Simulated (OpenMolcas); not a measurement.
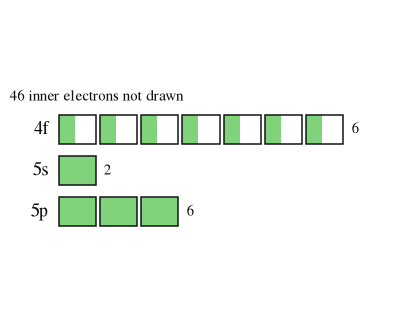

The outer shells of the leading configuration of the lowest level: a box for each of the 2l + 1 orbitals, shaded by the share of the shell that is filled, with the electron count at the right.

# Run report: Eu³⁺, multiconfigurational calculation (part 1 of 2)

- system: Eu³⁺, among 8 point charges of −1 e at 2.65 Å, cube (Oh), whose field is part of the energies.
- method: state-averaged CASSCF, active space 6 electrons in the shell 4f, basis ANO-RCC-VDZP, DKH2 scalar Hamiltonian, spin-orbit coupling by RASSI with atomic mean-field integrals (OpenMolcas)

### Input
```
&GATEWAY
Coord
1

Eu 0.0 0.0 0.0
Basis=ANO-RCC-VDZP
Group=XYZ
NoMove
AngMom=0.0 0.0 0.0
AMFI
XField
4 Angstrom 0
1.529978 1.529978 1.529978 -1.000000
1.529978 1.529978 -1.529978 -1.000000
1.529978 -1.529978 1.529978 -1.000000
1.529978 -1.529978 -1.529978 -1.000000
&SEWARD
&RASSCF
FileOrb=start.orb
Symmetry=1
Spin=7
nActEl=6 0 0
Inactive=15 12
Ras2=0 7
CIRoot=7 7 1
SDav=7
CIMx=300
Iter=120 100
PrWF=0.3
OrbListing=Nothing
MaxOrb=0
>>> COPY $Project.JobIph JOB001
&RASSCF
FileOrb=start.orb
Symmetry=1
Spin=5
nActEl=6 0 0
Inactive=15 12
Ras2=0 7
CIRoot=140 140 1
SDav=140
CIMx=300
Iter=120 100
PrWF=0.3
OrbListing=Nothing
MaxOrb=0
CIOnly
>>> COPY $Project.JobIph JOB002
&RASSCF
FileOrb=start.orb
Symmetry=1
Spin=3
nActEl=6 0 0
Inactive=15 12
Ras2=0 7
CIRoot=162 162 1
SDav=588
CIMx=300
Iter=120 100
PrWF=0.3
OrbListing=Nothing
MaxOrb=0
CIOnly
>>> COPY $Project.JobIph JOB003
&RASSI
NrOfJobIphs=3 7 77 3
1 2 3 4 5 6 7
1 2 3 4 5 6 7 8 9 10 11 12 13 14 15 16 17 18 19 20 21 22 23 24 25 26 27
28 29 30 31 32 33 34 35 36 37 38 39 40 41 42 43 44 45 46 47 48 49 50 51
52 53 54 55 56 57 58 59 60 61 62 63 64 65 66 67 68 69 70 71 72 73 74 75
76 77
1 2 3
IphNames
JOB001
JOB002
JOB003
EJob
SpinOrbit
DIPRint=1.0
SOCoupling=1000.0
Subsets=2
Property=9
'ANGMOM' 1 'ANGMOM' 2 'ANGMOM' 3 'MLTPL  1' 1 'MLTPL  1' 2 'MLTPL  1' 3
'AMFI' 1 'AMFI' 2 'AMFI' 3
SOProperty=3
'ANGMOM' 1 'ANGMOM' 2 'ANGMOM' 3
```

The file start.orb holds starting orbitals from an earlier step. A driver script formed the levels outside the program, from RASSI's spin-orbit matrix and the active-space energies, averaged over the components of each term or state.

### Log (extracts)
```
--- SEWARD ---
Basis set label: EU.ANO-RCC...7S6P4D2F1G.

      Electronic valence basis set:
      ------------------
      Associated Effective Charge  63.000000 au
      Associated Actual Charge     63.000000 au
      Nuclear Model: Point charge

      Shell  nPrim  nBasis  Cartesian Spherical Contaminant
         s      25       7        X
         p      22       6        X
         d      15       4                 X
         f      11       2                 X
         g       4       1                 X
                  Relativistic Douglas-Kroll-Hess integrals:
                    - DKH order of Hamiltonian: 2
                    - DKH order of Properties : 0
                  Atomic mean-field integrals
--- RASSCF ---
Wave function specifications:
      -----------------------------

      Number of closed shell electrons          54
      Number of electrons in active shells       6
      Max number of holes in RAS1 space          0
      Max nr of electrons in RAS3 space          0
      Number of inactive orbitals               27
      Number of active orbitals                  7
      Number of secondary orbitals              34
      Spin quantum number                      3.0
      State symmetry                             1
Orbital specifications:
      -----------------------

      Symmetry species                           1   2
                                                ag  au
      Frozen orbitals                            0   0
      Inactive orbitals                         15  12
      Active orbitals                            0   7
      RAS1 orbitals                              0   0
      RAS2 orbitals                              0   7
      RAS3 orbitals                              0   0
      Secondary orbitals                        21  13
      Deleted orbitals                           0   0
      Number of basis functions                 36  32
      Number of CSFs                             7
      Number of root(s) required                 7
      Iter CI   SX   CI       RASSCF       Energy    max ROT     max BLB   max BLB  Level Ln srch  Step   QN
          iter iter root      energy       change     param      element    value   shift minimum  type update
 Nr of preliminary CI iterations:   1
      Total energies have been shifted. Add               -10000.00 au
        1   1    7    0  -838.15992353    0.00E+00  -9.36E-02   10  23 2 -2.96E-01*  0.00   0.00    SX    NO
        2   1    8    0  -838.26744300   -1.08E-01* -7.36E-02   14  27 1 -1.49E-01*  0.22   0.00    SX    NO
        3   1    7    0  -838.29570832   -2.83E-02* -5.31E-02    8  24 2  1.05E-01*  0.00   0.00    SX    NO
        4   1    8    0  -838.30407319   -8.36E-03* -4.29E-02   12  25 2  7.87E-02*  0.15   0.00    SX    NO
        5   1    7    0  -838.31069638   -6.62E-03* -1.68E-02    9  25 2  6.18E-02*  0.00   0.57    LS   YES
        6   1    7    0  -838.32016259   -9.47E-03* -1.78E-03    9  25 2  7.04E-03*  0.05   1.10    QN   YES
        7   1    5    0  -838.32024623   -8.36E-05*  1.05E-03   16  22 2 -3.87E-04*  0.05   0.99    QN   YES
        8   1    6    0  -838.32024632   -9.05E-08*  5.10E-04   16  22 2  3.58E-04*  0.05   0.52    LS   YES
        9   1    5    0  -838.32024698   -6.67E-07* -1.24E-05   11  24 2  8.16E-05   0.05   1.00    QN   YES
       10   1    4    0  -838.32024699   -5.69E-09  -2.09E-06   12  25 2  8.23E-06   0.05   1.10    QN   YES
      Convergence after 10 iterations
       11   1    4    0  -838.32024699   -8.91E-11  -2.09E-06   12  29 2 -4.42E-07   0.05   1.10    QN   YES
      Natural orbitals and occupation numbers for root  1
      sym 2:   1.000000  -0.000000   1.000000   1.000000   1.000000   1.000000   1.000000
      Natural orbitals and occupation numbers for root  2
      sym 2:  -0.000000   1.000000   1.000000   1.000000   1.000000   1.000000   1.000000
      Natural orbitals and occupation numbers for root  3
      sym 2:   1.000000   1.000000   1.000000   1.000000   0.000000   1.000000   1.000000
::    RASSCF root number  1 Total energy: -10838.32099588
::    RASSCF root number  2 Total energy: -10838.32025317
::    RASSCF root number  3 Total energy: -10838.32025317
::    RASSCF root number  4 Total energy: -10838.32025317
::    RASSCF root number  5 Total energy: -10838.31999118
::    RASSCF root number  6 Total energy: -10838.31999118
::    RASSCF root number  7 Total energy: -10838.31999118
--- RASSCF ---
Wave function specifications:
      -----------------------------

      Number of closed shell electrons          54
      Number of electrons in active shells       6
      Max number of holes in RAS1 space          0
      Max nr of electrons in RAS3 space          0
      Number of inactive orbitals               27
      Number of active orbitals                  7
      Number of secondary orbitals              34
      Spin quantum number                      2.0
      State symmetry                             1
Orbital specifications:
      -----------------------

      Symmetry species                           1   2
                                                ag  au
      Frozen orbitals                            0   0
      Inactive orbitals                         15  12
      Active orbitals                            0   7
      RAS1 orbitals                              0   0
      RAS2 orbitals                              0   7
      RAS3 orbitals                              0   0
      Secondary orbitals                        21  13
      Deleted orbitals                           0   0
      Number of basis functions                 36  32
      Number of CSFs                           140
      Number of root(s) required               140
      Iter CI   SX   CI       RASSCF       Energy    max ROT     max BLB   max BLB  Level Ln srch  Step   QN
          iter iter root      energy       change     param      element    value   shift minimum  type update
 Nr of preliminary CI iterations:   1
        1   1    0    0-10838.09690085    0.00E+00   0.00E+00   14  27 2 -1.37E-02*  0.00   0.00    SX    NO
      Natural orbitals and occupation numbers for root  1
      sym 2:   0.822056   0.809967   0.951303   0.814010   0.820267   0.830998   0.951399
      Natural orbitals and occupation numbers for root  2
      sym 2:   0.907886   0.780116   0.780566   0.925035   0.914497   0.881933   0.809967
      Natural orbitals and occupation numbers for root  3
      sym 2:   0.780744   0.776984   0.925216   0.876421   0.909261   0.820114   0.911260
::    RASSCF root number  1 Total energy: -10838.20970295
::    RASSCF root number  2 Total energy: -10838.20970295
::    RASSCF root number  3 Total energy: -10838.20957586
::    RASSCF root number  4 Total energy: -10838.20957586
::    RASSCF root number  5 Total energy: -10838.20957586
::    RASSCF root number  6 Total energy: -10838.19412880
::    RASSCF root number  7 Total energy: -10838.19412396
::    RASSCF root number  8 Total energy: -10838.19412396
::    RASSCF root number  9 Total energy: -10838.19412396
::    RASSCF root number 10 Total energy: -10838.19412144
::    RASSCF root number 11 Total energy: -10838.19412144
::    RASSCF root number 12 Total energy: -10838.19360226
::    RASSCF root number 13 Total energy: -10838.19360226
::    RASSCF root number 14 Total energy: -10838.19360226
::    RASSCF root number 15 Total energy: -10838.19353266
::    RASSCF root number 16 Total energy: -10838.19353266
::    RASSCF root number 17 Total energy: -10838.19353266
::    RASSCF root number 18 Total energy: -10838.19337115
::    RASSCF root number 19 Total energy: -10838.19337115
::    RASSCF root number 20 Total energy: -10838.19334020
::    RASSCF root number 21 Total energy: -10838.19334020
::    RASSCF root number 22 Total energy: -10838.19334020
::    RASSCF root number 23 Total energy: -10838.18808388
::    RASSCF root number 24 Total energy: -10838.18808388
::    RASSCF root number 25 Total energy: -10838.18808388
::    RASSCF root number 26 Total energy: -10838.18790443
::    RASSCF root number 27 Total energy: -10838.18790443
::    RASSCF root number 28 Total energy: -10838.18779516
::    RASSCF root number 29 Total energy: -10838.18779516
::    RASSCF root number 30 Total energy: -10838.18779516
--- RASSCF ---
Wave function specifications:
      -----------------------------

      Number of closed shell electrons          54
      Number of electrons in active shells       6
      Max number of holes in RAS1 space          0
      Max nr of electrons in RAS3 space          0
      Number of inactive orbitals               27
      Number of active orbitals                  7
      Number of secondary orbitals              34
      Spin quantum number                      1.0
      State symmetry                             1
Orbital specifications:
      -----------------------

      Symmetry species                           1   2
                                                ag  au
      Frozen orbitals                            0   0
      Inactive orbitals                         15  12
      Active orbitals                            0   7
      RAS1 orbitals                              0   0
      RAS2 orbitals                              0   7
      RAS3 orbitals                              0   0
      Secondary orbitals                        21  13
      Deleted orbitals                           0   0
      Number of basis functions                 36  32
      Number of CSFs                           588
      Number of root(s) required               162
      Iter CI   SX   CI       RASSCF       Energy    max ROT     max BLB   max BLB  Level Ln srch  Step   QN
          iter iter root      energy       change     param      element    value   shift minimum  type update
 Nr of preliminary CI iterations:   1
        1   1    0    0-10838.08933398    0.00E+00   0.00E+00   13  26 2 -1.44E-02*  0.00   0.00    SX    NO
      Natural orbitals and occupation numbers for root  1
      sym 2:   0.870380   0.836655   0.852156   0.858189   0.863225   0.864757   0.854639
      Natural orbitals and occupation numbers for root  2
      sym 2:   0.865614   0.836919   0.854555   0.851219   0.862810   0.870143   0.858739
      Natural orbitals and occupation numbers for root  3
      sym 2:   0.863164   0.836668   0.852129   0.858303   0.870370   0.864804   0.854562
::    RASSCF root number  1 Total energy: -10838.11619796
::    RASSCF root number  2 Total energy: -10838.11619796
::    RASSCF root number  3 Total energy: -10838.11619796
::    RASSCF root number  4 Total energy: -10838.11086698
::    RASSCF root number  5 Total energy: -10838.11086698
::    RASSCF root number  6 Total energy: -10838.11086698
::    RASSCF root number  7 Total energy: -10838.11083783
::    RASSCF root number  8 Total energy: -10838.11083783
::    RASSCF root number  9 Total energy: -10838.11082841
::    RASSCF root number 10 Total energy: -10838.11082841
::    RASSCF root number 11 Total energy: -10838.11082841
::    RASSCF root number 12 Total energy: -10838.11082036
::    RASSCF root number 13 Total energy: -10838.11079442
::    RASSCF root number 14 Total energy: -10838.11079442
::    RASSCF root number 15 Total energy: -10838.11079442
::    RASSCF root number 16 Total energy: -10838.11068586
::    RASSCF root number 17 Total energy: -10838.11068586
::    RASSCF root number 18 Total energy: -10838.11068586
::    RASSCF root number 19 Total energy: -10838.11068296
::    RASSCF root number 20 Total energy: -10838.11068296
::    RASSCF root number 21 Total energy: -10838.11057839
::    RASSCF root number 22 Total energy: -10838.11057839
::    RASSCF root number 23 Total energy: -10838.11057839
::    RASSCF root number 24 Total energy: -10838.11057450
::    RASSCF root number 25 Total energy: -10838.11057450
::    RASSCF root number 26 Total energy: -10838.11057450
::    RASSCF root number 27 Total energy: -10838.10656917
::    RASSCF root number 28 Total energy: -10838.10656917
::    RASSCF root number 29 Total energy: -10838.10656917
::    RASSCF root number 30 Total energy: -10838.10654011
```

(Continued in part 2.) Outcome of the run: converged.

Timing: the OpenMolcas run behind this took 67 s (wall time) on one thread (processor not recorded).
